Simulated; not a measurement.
# Atoms in Al₃Pt₂

Al₃Pt₂ in the trigonal space group P3̄m1, a = 4.212 Å and c = 5.186 Å. Cell and atoms were relaxed with r²SCAN.

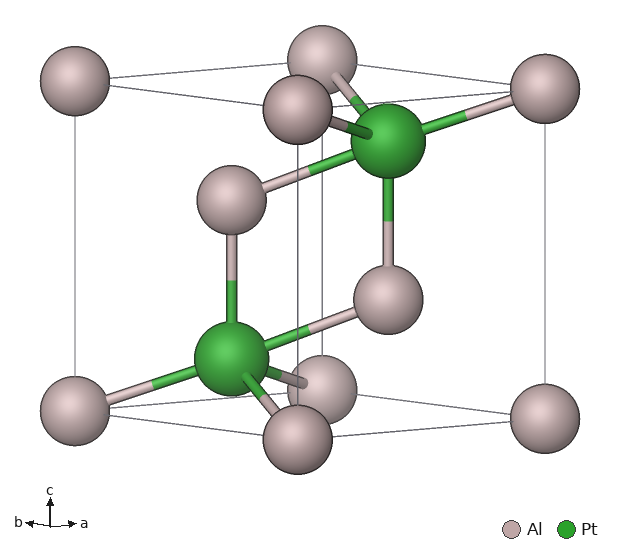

The frame is the conventional cell.

Of the 3 Al atoms in the cell, 1 has six Pt neighbours, 2.58 Å away. The other 2 have five Pt neighbours, one at 2.49 Å and four at 2.62–2.69 Å. Around each Pt lie eight Al and three Pt, eight at 2.49–2.69 Å and three at 2.98 Å.

With 1 formula unit in a cell of 79.7 Å³ the density is 9.82 g/cm³. Whether Al₃Pt₂ takes this structure at room conditions isn't tested here.

Measured cost: 11 s on 4 threads of AMD EPYC 9R14 (Zen 4), shared host (cell relaxation, r2SCAN, Al3Pt2, 5 atoms, k-mesh 11×11×8, cutoff 500 eV).
